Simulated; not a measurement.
**H₃O₂ (doublet): correlated methods under varied settings at distance O1–H3 along a hydrogen transfer = 1.039 Å**

What do other methods and options give for H₃O₂ (doublet) at this geometry, and how long do they take?

Program: an electronic-structure code, Gaussian basis. Level of theory: the settings change from run to run. These are calculated values, not measurements.

7 further runs of the same task are left out: 1 for a mislabelled method, 6 that didn't finish.

### Step 1. What is computed

The geometry derives from fragments relaxed apart (PBE0/def2-TZVP) and kept rigid, so it is no stationary point. A hydrogen atom is moved between rigid fragments.

5 atoms, charge 0, spin multiplicity 2.

Atoms are counted from 1 here; the program's logs count them from 0.

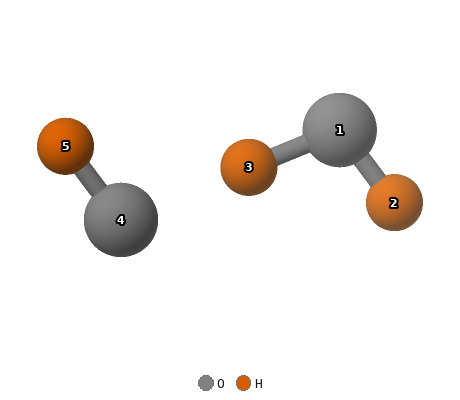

The structure; oxygen grey, hydrogen orange; atoms are numbered from 1 in the order of the file.

Coordinates:

```xyz
5
H3O2
O    -1.2455    0.0004    0.0000
H    -1.4948    0.9270    0.0000
H    -0.2065    0.0004    0.0000
O     1.2575    0.0004    0.0000
H     1.5094   -0.9396    0.0000
```

### Step 2. CASCI(3,5)/6-31G

Input file in.yaml:

```yaml
crystal:
  periodic: [false, false, false]
  atoms:
    - {symbol: O, position_ang: [-1.245458, 0.000385, 0.000000]}
    - {symbol: H, position_ang: [-1.494767, 0.926961, 0.000000]}
    - {symbol: H, position_ang: [-0.206458, 0.000385, 0.000000]}
    - {symbol: O, position_ang: [1.257542, 0.000385, 0.000000]}
    - {symbol: H, position_ang: [1.509401, -0.939565, 0.000000]}
basis:
  gaussian: {orbitals: 6-31G}
magnetization: {spin_polarized: false, initial_magnetization: 1}
correlation: {active_space: {window: {electrons: 3, orbitals: 5}, fixed_orbitals: true}}
scf: {lower_state_search: full}
```

On the command line:

```
dft run in.yaml --threads 1 --pin off --events-out ev --progress --plain --max-ram 2393MiB
```

The log of the run:

```text
Functional definition: HF
  name "HF"
  cite "Fock, Z. Phys. 61, 126 (1930) doi:10.1007/BF01340294"
  parent pbe
  exchange = exact_x
  correlation = 0
246 factors; integrals over basis functions are off by at most 3.3e-4 eV
mean field evaluation 1: about -4115.4527 eV, gradient 3.1e1 eV
mean field evaluation 2: about -4115.4531 eV, gradient 3.1e1 eV
mean field evaluation 4: about -4117.8414 eV, gradient 3.6e0 eV
mean field evaluation 8: about -4117.9507 eV, gradient 2.3e-1 eV
mean field evaluation 16: about -4117.9098 eV, gradient 2.9e-1 eV
mean field evaluation 32: about -4117.8091 eV, gradient 1.5e-1 eV
mean field evaluation 64: about -4117.9510 eV, gradient 1.2e-6 eV
mean field evaluation 96: about -4117.9499 eV, gradient 2.5e-1 eV
mean field evaluation 128: about -4117.8293 eV, gradient 2.9e0 eV
mean field -4117.95099537 eV, -151.3319078324 hartree, gradient 2.2e-6 eV, S^2 0.750000; 10 other end points of the search recorded, 0 dependent functions left out
reference -4117.95099537 eV, -151.3319078324 hartree; 10, 9 occupied and 14, 15 virtual orbitals, 246 factors
state -4117.95745151 eV, -151.3321450913 hartree
Total energy: -4117.95745151 eV, -151.3321450913 hartree
```

Run time: 0.18 s. Hardware: 1 thread of Intel Xeon 6975P-C, shared host.

From the report: 26 determinants; active occupations 2.00, 1.00, 0.00, 0.00, 0.00.

### Step 3. BCCD on UHF/STO-3G

in.yaml, as its differences from that of step 2:

```diff
@@ -9,5 +9,4 @@
 basis:
-  gaussian: {orbitals: 6-31G}
-magnetization: {spin_polarized: false, initial_magnetization: 1}
-correlation: {active_space: {window: {electrons: 3, orbitals: 5}, fixed_orbitals: true}}
-scf: {lower_state_search: full}
+  gaussian: {orbitals: STO-3G}
+magnetization: {spin_polarized: true, initial_magnetization: 1}
+correlation: {method: bccd, electrons: valence}
```

Same command.

The log of the run:

```text
Functional definition: HF
  name "HF"
  cite "Fock, Z. Phys. 61, 126 (1930) doi:10.1007/BF01340294"
  parent pbe
  exchange = exact_x
  correlation = 0
171 factors; integrals over basis functions are off by at most 1.4e-5 eV
mean field evaluation 1: about -4061.1272 eV, gradient 1.5e1 eV
mean field evaluation 2: about -4061.1872 eV, gradient 1.5e1 eV
mean field evaluation 4: about -4063.2213 eV, gradient 1.1e0 eV
mean field evaluation 8: about -4063.2381 eV, gradient 6.1e-2 eV
mean field evaluation 16: about -4063.1487 eV, gradient 2.4e-1 eV
mean field evaluation 32: about -4063.1150 eV, gradient 2.2e-1 eV
mean field evaluation 64: about -4063.1303 eV, gradient 3.1e0 eV
mean field -4063.23818184 eV, -149.3212490209 hartree, gradient 2.7e-6 eV, S^2 0.753987; 4 other end points of the search recorded, 0 dependent functions left out
determinant -4063.23818184 eV, -149.3212490209 hartree, with singles and doubles -4065.34842357 eV, -149.3987989742 hartree
determinant -4063.11039995 eV, -149.3165531231 hartree, with singles and doubles -4065.32563354 eV, -149.3979614559 hartree
determinant -4063.23818184 eV, -149.3212490209 hartree, with singles and doubles -4065.34851796 eV, -149.3988024428 hartree
determinant -4063.11039995 eV, -149.3165531231 hartree, with singles and doubles -4065.32570784 eV, -149.3979641865 hartree
2 core orbitals not correlated: weight in the atoms' cores, before any rotation towards them, 1.000 or more for the frozen orbitals, at most 0.000 for the correlated occupied ones
reference -4063.23818184 eV, -149.3212490209 hartree; 8, 7 occupied and 3, 4 virtual orbitals, 171 factors
second order -1.50808566 eV of doubles, -0.00000000 eV of singles
cycle   1  -2.11066340 eV  change   -3.3e-4 eV  update   2.2e-3
cycle   2  -2.10977776 eV  change    8.9e-4 eV  update   3.4e-4
cycle   3  -2.10945622 eV  change    3.2e-4 eV  update   1.5e-4
cycle   4  -2.10945057 eV  change    5.7e-6 eV  update   4.8e-5
cycle   5  -2.10947565 eV  change   -2.5e-5 eV  update   1.0e-5
cycle   6  -2.10948476 eV  change   -9.1e-6 eV  update   5.3e-6
Total energy: -4065.34766660 eV, -149.3987711560 hartree
```

Run time: 0.18 s. Hardware: 1 thread of Intel Xeon 6975P-C, shared host.

From the report: ⟨S²⟩ of the determinant 0.754 (pure doublet: 0.75); correlation -2.1095 eV; largest double amplitude 0.05.

### Step 4. NEVPT4(SD)(9,7)/6-31G

in.yaml, as its differences from that of step 3:

```diff
@@ -9,4 +9,5 @@
 basis:
-  gaussian: {orbitals: STO-3G}
-magnetization: {spin_polarized: true, initial_magnetization: 1}
-correlation: {method: bccd, electrons: valence}
+  gaussian: {orbitals: 6-31G}
+magnetization: {spin_polarized: false, initial_magnetization: 1}
+correlation: {method: fic_nevpt4_sd, electrons: valence, active_space: {window: {electrons: 9, orbitals: 7}}}
+scf: {lower_state_search: off}
```

Same command.

The log of the run:

```text
Functional definition: HF
  name "HF"
  cite "Fock, Z. Phys. 61, 126 (1930) doi:10.1007/BF01340294"
  parent pbe
  exchange = exact_x
  correlation = 0
these checks for a lower state are left out or cut short: stability, starts, cluster_reference, orbital_swaps, neighbouring_geometries, increment
246 factors; integrals over basis functions are off by at most 3.3e-4 eV
mean field evaluation 1: about -4115.4527 eV, gradient 3.1e1 eV
mean field evaluation 2: about -4115.4531 eV, gradient 3.1e1 eV
mean field evaluation 4: about -4117.8414 eV, gradient 3.6e0 eV
mean field evaluation 8: about -4117.9507 eV, gradient 2.3e-1 eV
mean field -4117.95099537 eV, -151.3319078324 hartree, gradient 2.2e-6 eV, S^2 0.750000; 0 other end points of the search recorded, 0 dependent functions left out
reference -4117.95099537 eV, -151.3319078324 hartree; 10, 9 occupied and 14, 15 virtual orbitals, 246 factors
state -4119.26466516 eV, -151.3801843066 hartree
state -4119.26466516 eV, -151.3801843066 hartree; corrected -4124.35874665 eV, -151.5673883486 hartree
Total energy: -4124.35874665 eV, -151.5673883486 hartree
Checks for a lower state left out: stability, starts, cluster_reference, orbital_swaps, neighbouring_geometries, increment
```

Run time: 1.4 s. Hardware: 1 thread of Intel Xeon 6975P-C, shared host.

From the report: 345 determinants; active occupations 2.00, 2.00, 1.98, 1.98, 1.00, 0.02, 0.02.

### Step 5. MP2 on ROHF/cc-pVDZ

in.yaml, as its differences from that of step 4:

```diff
@@ -9,5 +9,4 @@
 basis:
-  gaussian: {orbitals: 6-31G}
+  gaussian: {orbitals: cc-pVDZ, point_charges: [{charge: -1.00, position_ang: [6.408, -0.191, 0.132]}]}
 magnetization: {spin_polarized: false, initial_magnetization: 1}
-correlation: {method: fic_nevpt4_sd, electrons: valence, active_space: {window: {electrons: 9, orbitals: 7}}}
-scf: {lower_state_search: off}
+correlation: {method: mp2, electrons: all}
```

Launched as before.

The log of the run:

```text
Functional definition: HF
  name "HF"
  cite "Fock, Z. Phys. 61, 126 (1930) doi:10.1007/BF01340294"
  parent pbe
  exchange = exact_x
  correlation = 0
388 factors; integrals over basis functions are off by at most 1.5e-3 eV
mean field evaluation 1: about -4117.5908 eV, gradient 3.4e1 eV
mean field evaluation 2: about -4117.6121 eV, gradient 3.4e1 eV
mean field evaluation 4: about -4119.9005 eV, gradient 4.9e0 eV
mean field evaluation 8: about -4120.0016 eV, gradient 2.7e-1 eV
mean field evaluation 16: about -4119.8899 eV, gradient 2.5e0 eV
mean field evaluation 32: about -4119.8621 eV, gradient 1.1e0 eV
mean field -4120.00231824 eV, -151.4072925576 hartree, gradient 1.0e-6 eV, S^2 0.750000; 4 other end points of the search recorded, 0 dependent functions left out
mean field evaluation 64: about -4120.1088 eV, gradient 8.4e-2 eV
mean field evaluation 96: about -4120.0026 eV, gradient 3.0e-1 eV
reference -4120.00231824 eV, -151.4072925576 hartree; 10, 9 occupied and 33, 34 virtual orbitals, 388 factors
second order -9.90821993 eV of doubles, -0.07748161 eV of singles
Total energy: -4129.98801979 eV, -151.7742603209 hartree
```

Run time: 0.51 s. Hardware: 1 thread of Intel Xeon 6975P-C, shared host.

### Step 6. NEVPT2(3,2)/def2-SVP

in.yaml, as its differences from that of step 5:

```diff
@@ -9,4 +9,4 @@
 basis:
-  gaussian: {orbitals: cc-pVDZ, point_charges: [{charge: -1.00, position_ang: [6.408, -0.191, 0.132]}]}
+  gaussian: {orbitals: def2-SVP}
 magnetization: {spin_polarized: false, initial_magnetization: 1}
-correlation: {method: mp2, electrons: all}
+correlation: {method: sc_nevpt2, electrons: outside_noble_gas, active_space: {window: {electrons: 3, orbitals: 2}}}
```

Launched as before.

The log of the run:

```text
Functional definition: HF
  name "HF"
  cite "Fock, Z. Phys. 61, 126 (1930) doi:10.1007/BF01340294"
  parent pbe
  exchange = exact_x
  correlation = 0
414 factors; integrals over basis functions are off by at most 1.5e-3 eV
mean field evaluation 1: about -4113.6453 eV, gradient 3.3e1 eV
mean field evaluation 2: about -4113.6460 eV, gradient 3.3e1 eV
mean field evaluation 4: about -4116.0380 eV, gradient 4.3e0 eV
mean field evaluation 8: about -4116.1441 eV, gradient 2.2e-1 eV
mean field evaluation 16: about -4116.1409 eV, gradient 9.5e-1 eV
mean field evaluation 32: about -4116.0546 eV, gradient 9.9e-1 eV
mean field -4116.14435636 eV, -151.2655150734 hartree, gradient 2.5e-6 eV, S^2 0.750000; 5 other end points of the search recorded, 0 dependent functions left out
reference -4116.14435636 eV, -151.2655150734 hartree; 10, 9 occupied and 33, 34 virtual orbitals, 414 factors
state -4116.14435636 eV, -151.2655150734 hartree
state -4116.14435636 eV, -151.2655150734 hartree; corrected -4125.91701295 eV, -151.6246535788 hartree
WARN: 1 active orbitals are nearly empty or full. The corrections depend on them more than the energy does, and are more stable in an active space without them
Total energy: -4125.91701295 eV, -151.6246535788 hartree
```

Run time: 0.54 s. Hardware: 1 thread of Intel Xeon 6975P-C, shared host.

From the report: 2 determinants; active occupations 2.00, 1.00. The report marks this result as in doubt.

### Step 7. CCSD(T) on UHF/6-31G*

in.yaml, as its differences from that of step 6:

```diff
@@ -9,4 +9,6 @@
 basis:
-  gaussian: {orbitals: def2-SVP}
-magnetization: {spin_polarized: false, initial_magnetization: 1}
-correlation: {method: sc_nevpt2, electrons: outside_noble_gas, active_space: {window: {electrons: 3, orbitals: 2}}}
+  gaussian: {orbitals: "6-31G*"}
+magnetization: {spin_polarized: true, initial_magnetization: 1}
+correlation: {method: ccsd_t, electrons: all}
+accuracy: high
+output: {forces: true}
```

Launched as before.

The log of the run:

```text
Functional definition: HF
  name "HF"
  cite "Fock, Z. Phys. 61, 126 (1930) doi:10.1007/BF01340294"
  parent pbe
  exchange = exact_x
  correlation = 0
641 factors; integrals over basis functions are off by at most 3.2e-9 eV
mean field evaluation 1: about -4116.5954 eV, gradient 2.3e1 eV
mean field evaluation 2: about -4116.5980 eV, gradient 2.3e1 eV
mean field evaluation 4: about -4119.0375 eV, gradient 2.8e0 eV
mean field evaluation 8: about -4119.1386 eV, gradient 1.5e-1 eV
mean field evaluation 16: about -4118.4676 eV, gradient 1.2e1 eV
mean field evaluation 32: about -4119.0023 eV, gradient 1.7e-8 eV
mean field evaluation 64: about -4119.0023 eV, gradient 1.4e-6 eV
mean field evaluation 96: about -4119.0023 eV, gradient 1.4e-2 eV
mean field evaluation 128: about -4116.2172 eV, gradient 1.6e-1 eV
mean field evaluation 160: about -4116.3663 eV, gradient 5.0e-4 eV
mean field -4119.13900971 eV, -151.3755665540 hartree, gradient 2.8e-8 eV, S^2 0.755912; 8 other end points of the search recorded, 0 dependent functions left out
determinant -4119.13900971 eV, -151.3755665540 hartree, with singles and doubles -4128.89115370 eV, -151.7339512356 hartree
determinant -4119.00234843 eV, -151.3705443446 hartree, with singles and doubles -4128.85898768 eV, -151.7327691561 hartree
determinant -4116.36632334 eV, -151.2736722093 hartree, with singles and doubles -4126.17006152 eV, -151.6339529422 hartree
determinant -4116.21638872 eV, -151.2681622136 hartree, with singles and doubles -4127.16799334 eV, -151.6706262603 hartree
determinant -4119.13900971 eV, -151.3755665540 hartree, with singles and doubles -4128.89323631 eV, -151.7340277700 hartree
determinant -4119.00234843 eV, -151.3705443446 hartree, with singles and doubles -4128.86060427 eV, -151.7328285647 hartree
reference -4119.13900971 eV, -151.3755665540 hartree; 10, 9 occupied and 26, 27 virtual orbitals, 641 factors
second order -9.16058474 eV of doubles, -0.00000000 eV of singles
cycle   1  -9.75422742 eV  change   -8.2e-7 eV  update   2.1e-6
cycle   2  -9.75422692 eV  change    5.0e-7 eV  update   1.3e-6
cycle   3  -9.75422627 eV  change    6.5e-7 eV  update   7.0e-7
cycle   4  -9.75422575 eV  change    5.2e-7 eV  update   2.1e-7
cycle   5  -9.75422564 eV  change    1.0e-7 eV  update   9.0e-8
cycle   6  -9.75422568 eV  change   -4.3e-8 eV  update   3.3e-8
cycle   7  -9.75422573 eV  change   -4.4e-8 eV  update   2.0e-8
cycle   8  -9.75422561 eV  change    1.2e-7 eV  update   6.8e-8
cycle   9  -9.75422563 eV  change   -1.5e-8 eV  update   1.7e-8
cycle  10  -9.75422563 eV  change   9.5e-10 eV  update   4.9e-9
cycle  11  -9.75422563 eV  change  -5.4e-10 eV  update   1.8e-9
perturbative correction -0.10935762 eV, -0.0040188183 hartree
the calculation of the forces begins
Total energy: -4129.00259295 eV, -151.7380465523 hartree
Atom 0 at    -1.245458     0.000385     0.000000 Å, force     1.651025    -0.683402    -0.000000 eV/Å
Atom 1 at    -1.494767     0.926961     0.000000 Å, force    -0.102997     0.521639    -0.000000 eV/Å
Atom 2 at    -0.206458     0.000385     0.000000 Å, force    -3.530060     0.290173     0.000000 eV/Å
Atom 3 at     1.257542     0.000385     0.000000 Å, force     1.745236     0.538794    -0.000000 eV/Å
Atom 4 at     1.509401    -0.939565     0.000000 Å, force     0.236796    -0.667204    -0.000000 eV/Å
Dipole moment:     0.613059    -0.048139     0.000000 e Å
```

Wall time 8.5 s (1 thread of Intel Xeon 6975P-C, shared host).

From the report: ⟨S²⟩ of the determinant 0.756 (pure doublet: 0.75); correlation -9.8636 eV; T1 0.010; largest double amplitude 0.04.

(Continued in part 2 of 2.)
